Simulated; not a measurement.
# MnO: one cell, many SCF starts, part 2 of 4

Wanted: the lowest electronic state of MnO in this cell. One SCF may end in a higher state, so several starts are tried. The cell (4 atoms) is MnO in its deposited structure (space group Fm-3m, primitive cell doubled). Source: COD entry 1514114, which need not be the ambient phase.

DFT HSE06, PAW, plane waves, scalar-relativistic. The steps go on from the part before.

**3. Opposed moments +-, plain SCF**

input.yaml

```yaml
crystal:
  lattice:
    - [0.0, 4.442, 4.442]
    - [2.221, 0.0, 2.221]
    - [2.221, 2.221, 0.0]
  atoms:
    - { symbol: Mn, position: [0.0, 0.0, 0.0], spin: 4.5 }
    - { symbol: Mn, position: [0.5, 0.0, 0.0], spin: -4.5 }
    - { symbol: O, position: [0.25, 0.5, 0.5] }
    - { symbol: O, position: [0.75, 0.5, 0.5] }
magnetization:
  spin_polarized: true
hamiltonian:
  xc: hse06
  pseudopotentials: { kind: paw }
basis:
  ecutwfc: 420
kpoints:
  mp_grid: { grid: [3, 5, 5] }
scf:
  occupations: { method: fermi_dirac, width: 0.02 }
  lower_state_search: "off"
output:
  forces: true
  stress: true
```

The run is started by

```console
$ dft run input.yaml --threads 4 --pin off --max-ram 10240MiB --backend cpu --events-out ev --progress --plain --runs-dir out
```

Log:

```text
Warning: crystal.symmetry: narrowed to the stabiliser of the k-point mesh — unitary ops 12 → 4; excluded 8 operations that carry a point of the 3×5×5 mesh (shift [0, 0, 0]) off the mesh (the run samples exactly the mesh kpoints.mp_grid names, as under crystal.symmetry.detect: false, and its converged state has the mesh's symmetry, not the crystal's; ε∞, the Born charges and the force constants of a linear response (`dielectric:` by the response, `phonons.method: dfpt`) are averaged over those of the crystal's operations that the state keeps within a tolerance, where `mesh_tensors`, `unaveraged_element` or `gamma_mean_max_change_ev_ang2` stands beside them; a row that `dielectric.field_direction` solves alone is averaged likewise, with nothing beside; a Γ-centred mesh of equal divisions is mapped onto itself by every operation and keeps the whole group, as does a half-shifted one under kpoints.further_shifts: images)
[... 14 lines as in an earlier run ...]
Symmetry: 4 space group operations
[... 9 lines as in an earlier run ...]
Starting moments: Σ|m| = 9 μB on 2 of 4 sites
[... 2 lines as in an earlier run ...]
the translation (0.5, 0, 0) carries every atom to within crystal.symmetry.tolerance of an atom of its element with the starting moment reversed, but both spin channels are solved: under a hybrid functional one channel is solved only on norm-conserving pseudopotentials (hamiltonian.pseudopotentials.kind)
iter 1 solved again at ethr=7.61e-2 eV; its pass at ethr=1.00e-1 eV (dr2=3.19e1 eV) is discarded
SCF iter   1: F=—  HF=-8937.107981 eV  |F-HF|=—  |Δ(HF+E_count)|=         —  Δρ=1.41e-1 (↑1.41e-1 ↓1.41e-1)  dr2=3.17e1  dr2_m=1.79e-1  M=0.000 μB ∫|m|=7.633 μB  β_m=0.30  ethr=7.61e-2  ⟨swp⟩=2.0  Hψ=7211  notcnv=0
preconditioner: auto → Kerker (q_TF=auto, 2.709 Å⁻¹)  [metal: Δε(μ)=0.012 eV  Ē_g=10.637 eV  σ=0.020 eV  W_gap=0.15  n_scr=16 (ndim 8)  ℏωp=28.6 eV  f_vac=0.000  D(μ)=3.21/eV (n_scr^D=28)]
[... 1 line as in an earlier run ...]
iter 2 solved again at ethr=3.18e-3 eV; its pass at ethr=7.55e-2 eV (dr2=1.34e0 eV) is discarded
SCF iter   2: F=—  HF=-8932.813878 eV  |F-HF|=—  |Δ(HF+E_count)|=    4.29e0  Δρ=3.72e-2 (↑3.72e-2 ↓3.72e-2)  dr2=1.07e0  dr2_m=2.96e-1  M=0.000 μB ∫|m|=8.967 μB  β_m=0.30  ethr=3.18e-3  ⟨swp⟩=3.5  Hψ=6579  notcnv=0  defer=5
Mixer restart at iter 2: flushing history
eigensolver tolerance schedule: the retry pair's looser diagonalisation over-reported the residual by 0.25 of it (diagonalisation noise at 0.26 of the residual, at the tolerance the schedule requests for it); recorded, not acted on — ethr = c·dr2/N_el stays at c = 1.0e-1
preconditioner: auto → none  [insulator: Δε(μ)=1.285 eV  Ē_g=11.162 eV  σ=0.020 eV  W_gap=1.00  n_scr=16 (ndim 8)  ℏωp=28.6 eV  f_vac=0.000  D(μ)=0.00/eV (n_scr^D=0)]
[... 1 line as in an earlier run ...]
SCF iter   3: F=—  HF=-8932.601113 eV  |F-HF|=—  |Δ(HF+E_count)|=   2.13e-1  Δρ=2.17e-2 (↑2.17e-2 ↓2.17e-2)  dr2=2.44e-1  dr2_m=1.16e-1  M=0.000 μB ∫|m|=9.004 μB  β_m=0.47  ethr=2.55e-3  ⟨swp⟩=3.0  Hψ=3073  notcnv=0  defer=3
SCF iter   4: F=—  HF=-8932.639086 eV  |F-HF|=—  |Δ(HF+E_count)|=   3.80e-2  Δρ=1.10e-2 (↑1.10e-2 ↓1.09e-2)  dr2=1.21e-1  dr2_m=1.38e-2  M=0.000 μB ∫|m|=8.994 μB  β_m=0.43  ethr=5.81e-4  ⟨swp⟩=4.3  Hψ=4222  notcnv=0  defer=4
SCF iter   5: F=—  HF=-8932.632406 eV  |F-HF|=—  |Δ(HF+E_count)|=   6.68e-3  Δρ=4.81e-3 (↑4.79e-3 ↓4.81e-3)  dr2=1.65e-2  dr2_m=4.37e-3  M=-0.000 μB ∫|m|=9.048 μB  β_m=0.45  ethr=2.87e-4  ⟨swp⟩=3.9  Hψ=3742  notcnv=0
SCF iter   6: F=—  HF=-8932.639492 eV  |F-HF|=—  |Δ(HF+E_count)|=   7.09e-3  Δρ=1.92e-3 (↑1.92e-3 ↓1.90e-3)  dr2=1.14e-3  dr2_m=9.85e-4  M=0.000 μB ∫|m|=9.048 μB  β_m=0.68  ethr=3.94e-5  ⟨swp⟩=3.3  Hψ=3420  notcnv=0  defer=4
SCF iter   7: F=-8932.641872 eV  HF=-8932.641896 eV  |F-HF|=2.36e-5  |Δ(HF+E_count)|=   2.40e-3  Δρ=3.13e-4 (↑2.07e-4 ↓3.13e-4)  dr2=5.48e-5  dr2_m=1.34e-5  M=-0.000 μB ∫|m|=9.054 μB  ethr=2.70e-6  ⟨swp⟩=3.6  Hψ=3912  notcnv=0  defer=3
SCF 1 stopped early in 7 iterations: F = -8932.641872 eV  dr2 = 5.48e-5
Initial density: handed on by an earlier stage of this run
Starting moments: Σ|m| = 9 μB on 2 of 4 sites; this step starts from the density that it was given
Initial wavefunctions: those handed on with the density
[... 1 line as in an earlier run ...]
Exchange kernel: α = 0.2500, screened, ω = 0.2079 Å⁻¹, Wigner–Seitz truncation, v(0) = 1030.7987 eV·Å³, q-mesh 3×5×5, nearest image of the exchange supercell L = 15.70 Å, pair-density grid 25×15×15, without the augmentation charges, whose exchange is taken in its separable form by FFT convolution over the k-point  [...]
Frozen-core exchange: fock
SCF iter   1: F=—  HF=-8932.939848 eV  |F-HF|=—  |Δ(HF+E_count)|=         —  Δρ=1.85e-2 (↑1.84e-2 ↓1.85e-2)  dr2=1.08e-1  dr2_m=1.18e-1  M=0.000 μB ∫|m|=9.401 μB  β_m=0.30  ethr=1.30e-6  ⟨swp⟩=6.2  Hψ=7240  notcnv=0
preconditioner: auto → none  [insulator: Δε(μ)=2.894 eV  Ē_g=14.433 eV  σ=0.020 eV  W_gap=1.00  n_scr=16 (ndim 8)  ℏωp=28.6 eV  f_vac=0.000  D(μ)=0.00/eV (n_scr^D=0)]
SCF iter   2: F=—  HF=-8932.998539 eV  |F-HF|=—  |Δ(HF+E_count)|=   5.87e-2  Δρ=1.56e-2 (↑1.56e-2 ↓1.56e-2)  dr2=3.09e-2  dr2_m=8.74e-2  M=0.000 μB ∫|m|=9.435 μB  β_m=0.57  ethr=1.30e-6  ⟨swp⟩=5.0  Hψ=5546  notcnv=0
SCF iter   3: F=—  HF=-8933.007340 eV  |F-HF|=—  |Δ(HF+E_count)|=   8.80e-3  Δρ=2.78e-3 (↑2.74e-3 ↓2.78e-3)  dr2=4.74e-3  dr2_m=1.02e-3  M=0.000 μB ∫|m|=9.442 μB  β_m=0.59  ethr=1.30e-6  ⟨swp⟩=4.1  Hψ=5623  notcnv=0
SCF iter   4: F=—  HF=-8933.004668 eV  |F-HF|=—  |Δ(HF+E_count)|=   2.67e-3  Δρ=8.14e-4 (↑8.14e-4 ↓7.52e-4)  dr2=1.91e-4  dr2_m=1.95e-4  M=0.000 μB ∫|m|=9.441 μB  β_m=0.60  ethr=1.30e-6  ⟨swp⟩=4.0  Hψ=4898  notcnv=0
SCF iter   5: F=-8933.004634 eV  HF=-8933.004655 eV  |F-HF|=2.11e-5  |Δ(HF+E_count)|=   1.27e-5  Δρ=1.78e-4 (↑1.70e-4 ↓1.78e-4)  dr2=2.49e-5  dr2_m=3.31e-7  M=0.000 μB ∫|m|=9.441 μB  ethr=4.07e-7  ⟨swp⟩=4.0  Hψ=3052  notcnv=0  defer=11
SCF 2 stopped early in 5 iterations: F = -8933.004634 eV  dr2 = 2.49e-5
  Residual-converged pass: ⟨swp⟩=4.0  Hψ=4048  notcnv=0  max |occ|·‖R‖ = 6.6e-6 eV (tolerance 6.7e-6 eV)  dr2=2.56e-5  dr2_m=3.18e-7  dr2_onsite=5.41e-6  max |Δocc| = 0.0e0
hybrid outer 1: dexx = +8.726e-2 eV, tail = 3.12e-4 eV
[... 1 line as in an earlier run ...]
Frozen-core exchange: fock
SCF iter   1: F=—  HF=-8933.002770 eV  |F-HF|=—  |Δ(HF+E_count)|=         —  Δρ=1.83e-4 (↑1.31e-4 ↓1.83e-4)  dr2=1.42e-5  dr2_m=4.48e-6  M=0.000 μB ∫|m|=9.439 μB  β_m=0.30  ethr=3.72e-6  ⟨swp⟩=3.7  Hψ=3220  notcnv=0
preconditioner: auto → none  [insulator: Δε(μ)=3.046 eV  Ē_g=14.522 eV  σ=0.020 eV  W_gap=1.00  n_scr=16 (ndim 8)  ℏωp=28.6 eV  f_vac=0.000  D(μ)=0.00/eV (n_scr^D=0)]
SCF iter   2: F=—  HF=-8933.002783 eV  |F-HF|=—  |Δ(HF+E_count)|=   1.34e-5  Δρ=1.20e-4 (↑9.94e-5 ↓1.20e-4)  dr2=4.82e-6  dr2_m=2.67e-6  M=0.000 μB ∫|m|=9.439 μB  β_m=0.46  ethr=3.17e-8  ⟨swp⟩=4.1  Hψ=4119  notcnv=0
SCF iter   3: F=—  HF=-8933.002783 eV  |F-HF|=—  |Δ(HF+E_count)|=   2.00e-7  Δρ=3.16e-5 (↑3.16e-5 ↓3.08e-5)  dr2=6.84e-7  dr2_m=1.00e-7  M=0.000 μB ∫|m|=9.439 μB  β_m=0.50  ethr=1.14e-8  ⟨swp⟩=3.2  Hψ=3526  notcnv=0  defer=4
SCF iter   4: F=—  HF=-8933.002783 eV  |F-HF|=—  |Δ(HF+E_count)|=   1.91e-7  Δρ=1.56e-5 (↑1.16e-5 ↓1.56e-5)  dr2=4.82e-8  dr2_m=5.47e-8  M=0.000 μB ∫|m|=9.439 μB  β_m=0.57  ethr=1.52e-9  ⟨swp⟩=3.5  Hψ=3614  notcnv=0  defer=7
SCF iter   5: F=—  HF=-8933.002783 eV  |F-HF|=—  |Δ(HF+E_count)|=   4.29e-8  Δρ=7.68e-6 (↑7.68e-6 ↓4.26e-6)  dr2=1.98e-8  dr2_m=8.92e-9  M=0.000 μB ∫|m|=9.439 μB  β_m=0.50  ethr=1.11e-10  ⟨swp⟩=4.0  Hψ=3751  notcnv=0  defer=7
SCF iter   6: F=—  HF=-8933.002783 eV  |F-HF|=—  |Δ(HF+E_count)|=   3.12e-9  Δρ=2.56e-6 (↑2.32e-6 ↓2.56e-6)  dr2=3.09e-9  dr2_m=1.19e-9  M=0.000 μB ∫|m|=9.439 μB  β_m=0.57  ethr=4.64e-11  ⟨swp⟩=3.6  Hψ=2851  notcnv=0  defer=19
SCF iter   7: F=-8933.002783 eV  HF=-8933.002783 eV  |F-HF|=9.09e-12  |Δ(HF+E_count)|=  7.57e-10  Δρ=4.91e-7 (↑4.50e-7 ↓4.91e-7)  dr2=8.17e-11  dr2_m=6.05e-11  M=0.000 μB ∫|m|=9.439 μB  ethr=7.31e-12  ⟨swp⟩=3.9  Hψ=3615  notcnv=0  defer=7
SCF 3 converged in 7 iterations: F = -8933.002783 eV  dr2 = 8.17e-11
  Residual-converged pass: ⟨swp⟩=3.2  Hψ=3049  notcnv=0  max |occ|·‖R‖ = 2.7e-7 eV (tolerance 2.7e-7 eV)  dr2=8.32e-11  dr2_m=6.10e-11  dr2_onsite=1.05e-11  max |Δocc| = 0.0e0
hybrid outer 2: dexx = +7.691e-6 eV, tail = 2.21e-7 eV, Δε = 1.05e-2 eV (about 3.23e-4 eV left of the loop's levels), ΔF = 1.25e-3 eV/Å (tail 5.46e-4)
[... 1 line as in an earlier run ...]
Frozen-core exchange: fock
SCF iter   1: F=—  HF=-8933.002783 eV  |F-HF|=—  |Δ(HF+E_count)|=         —  Δρ=3.17e-6 (↑3.17e-6 ↓3.14e-6)  dr2=5.03e-9  dr2_m=2.12e-9  M=0.000 μB ∫|m|=9.439 μB  β_m=0.30  ethr=2.63e-9  ⟨swp⟩=4.6  Hψ=3177  notcnv=0
preconditioner: auto → none  [insulator: Δε(μ)=3.048 eV  Ē_g=14.521 eV  σ=0.020 eV  W_gap=1.00  n_scr=16 (ndim 8)  ℏωp=28.6 eV  f_vac=0.000  D(μ)=0.00/eV (n_scr^D=0)]
SCF iter   2: F=—  HF=-8933.002783 eV  |F-HF|=—  |Δ(HF+E_count)|=   7.10e-9  Δρ=2.80e-6 (↑2.79e-6 ↓2.80e-6)  dr2=3.05e-9  dr2_m=1.89e-9  M=0.000 μB ∫|m|=9.439 μB  β_m=0.60  ethr=1.10e-11  ⟨swp⟩=4.1  Hψ=4132  notcnv=0  defer=4
SCF iter   3: F=—  HF=-8933.002783 eV  |F-HF|=—  |Δ(HF+E_count)|=  3.37e-10  Δρ=8.56e-7 (↑8.56e-7 ↓8.43e-7)  dr2=4.22e-10  dr2_m=6.56e-11  M=0.000 μB ∫|m|=9.439 μB  β_m=0.60  ethr=7.21e-12  ⟨swp⟩=3.2  Hψ=3469  notcnv=0  defer=5
SCF iter   4: F=-8933.002783 eV  HF=-8933.002783 eV  |F-HF|=1.09e-11  |Δ(HF+E_count)|=  1.89e-10  Δρ=3.21e-7 (↑3.06e-7 ↓3.21e-7)  dr2=1.74e-11  dr2_m=2.66e-11  M=0.000 μB ∫|m|=9.439 μB  ethr=1.14e-12 (applied; sched 1.00e-12)  ⟨swp⟩=3.1  Hψ=3157  notcnv=0
SCF 4 converged in 4 iterations: F = -8933.002783 eV  dr2 = 1.74e-11
  Residual-converged pass: ⟨swp⟩=2.9  Hψ=2580  notcnv=0  max |occ|·‖R‖ = 2.6e-7 eV (tolerance 2.7e-7 eV)  dr2=1.74e-11  dr2_m=2.67e-11  dr2_onsite=2.27e-11  max |Δocc| = 0.0e0
hybrid outer 3: dexx = +5.107e-9 eV, tail = 2.03e-10 eV, Δε = 2.21e-4 eV (about 1.08e-5 eV left of the loop's levels), ΔF = 2.11e-5 eV/Å (tail 1.59e-5)
this state was not tested for a lower state beside it, because the functional holds exact exchange (a hybrid, or Hartree-Fock), whose exchange loop this test does not read (fock_operator); [...]
hybrid SCF converged: 3 outer / 16 inner (+7 warm-up), last move |dexx| = 5.11e-9 eV, tail = 2.03e-10 eV
Magnetization: 0.0000 μB (21.0000 up, 21.0000 down)
Absolute magnetization: 9.4397 μB (∫|ρ↑−ρ↓|, with the PAW one-centre terms)
Spin contamination: 4.9270 ħ² per cell (⟨S²⟩ above its minimum at these occupations)
Per-site moments (μB) at R_I (Å): [(4.263421551032644, 0.9161625000000001), (-4.263421660244285, 0.9161625000000001), (5.769067995055828e-8, 0.9161625000000001), (5.769067988840387e-8, 0.9161625000000001)]
Free energy (F): -8933.002783 eV
Frozen-core exchange: fock
Harris-Foulkes:  -8933.002783 eV  (|F-HF|=1.09e-11)
Internal energy: -8933.002783 eV  (E = F + TS)
E sigma→0 (E₀):  -8933.002783 eV
Fermi energy:    12.533414 eV
--- Per-component energies (eV) ---
  E_band       = -603.534550
  E_kinetic    = 950.683799
  E_local      = -4465.576284  (includes V_loc(G=0)·N_el)
  E_nonlocal   = 608.447469
  E_hartree    = 1795.373388
  E_xc         = -295.439295
  E_vxc        = -374.184178  (∫ρ·V_xc dr)
  E_exx        = -173.355517  (= α·E_x^exact, valence–valence)
  E_paw        = -2837.647503  (= ΣΔE_a)
  E_vpaw       = -566.945823  (= ΣTr[D̂ρ^β])
  E_aug_tail   = 0.004764  (compensation charges beyond the density's cutoff)
  E_ewald      = -4515.047159
  E_core_change = -0.446446  (= ΣΔE_core)
  E_smearing   = -0.000000  (= −TS)
  E_closure    = 0.000000  (closes the sum)
  Σ components = -8933.002783   (vs F -8933.002783, Δ=0.00e0)
--- Forces (eV/Å), atoms counted from 1 ---
  atom   1  Mn     0.00000000     0.00000000     0.00000000
  atom   2  Mn     0.00000000     0.00000000     0.00000000
  atom   3  O      0.00000480    -0.00000471    -0.00000471
  atom   4  O     -0.00000480     0.00000471     0.00000471
  max |Σ_I F_I| component: 8.47e-22 eV/Å
--- Stress (GPa, compression-positive) ---
       -1.361916       1.167543       1.167543
        1.167543      -1.357936      -1.165825
        1.167543      -1.165825      -1.357936
  P = ⅓ Tr σ = -1.3593 GPa (-13.593 kbar)
--- Band table (eV; the first three rows and the last of 48) ---
  k-point 0 ↑: bands = ["-74.1773", "-67.9217", "-41.6333", "-41.5953", "-41.5953", "-34.8787", "-34.8440", "-34.8440", "-9.1714", "-8.1221", "4.1342", "6.1979", "6.1979", "8.4847", "8.4847", "8.8757", "8.9208", "8.9208", "8.9290", "10.4810", "10.4811", "14.0430"]
  k-point 1 ↑: bands = ["-74.1756", "-67.9197", "-41.6306", "-41.6129", "-41.5997", "-34.8747", "-34.8690", "-34.8501", "-8.8363", "-8.1431", "4.8290", "6.0231", "6.4266", "6.6478", "7.6755", "7.8564", "8.6482", "9.1068", "9.2153", "10.8369", "10.8679", "15.8799"]
  k-point 2 ↑: bands = ["-74.1729", "-67.9163", "-41.6412", "-41.6263", "-41.6068", "-34.9090", "-34.8677", "-34.8596", "-8.2343", "-8.1703", "4.4563", "5.4205", "6.3304", "6.3491", "7.3475", "7.6320", "8.3291", "9.1163", "9.3518", "10.8117", "10.9143", "15.8316"]
  k-point 23 ↓: bands = ["-74.1756", "-67.9197", "-41.6306", "-41.6129", "-41.5997", "-34.8749", "-34.8689", "-34.8501", "-8.6054", "-8.3945", "5.2363", "5.7199", "6.5262", "6.7750", "7.5682", "7.6009", "8.5621", "9.0524", "9.4816", "10.4240", "10.9115", "16.2961"]
  guard bands above this table: 9 of the run's 31 bands. The solve was not asked for them (output.publish_guard_bands: true or output.eigenvalues: true publishes all)
```

It took 28 s on 4 threads of Arm Neoverse V2, shared host; peak memory 1 GiB.

The state reached is antiferromagnetic (magnetic neighbours of Mn2 with a moment over 0.3 of its own that point the other way: 6 of 12 at 3.14 Å, 6 of 6 at 4.44 Å), site moments Mn1 4.26, Mn2 -4.26 μB, total 0.00 μB per cell, a gap of 3.05 eV on the k-mesh. Against step 2, the lowest until now, it is 42.7 meV/atom lower.

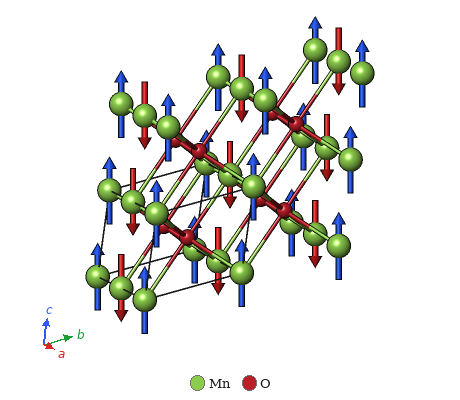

Arrows show the site moments: red and blue are opposite signs, and length grows with size. The axis is drawn upright for the eye.

[end of part 2 of 4]
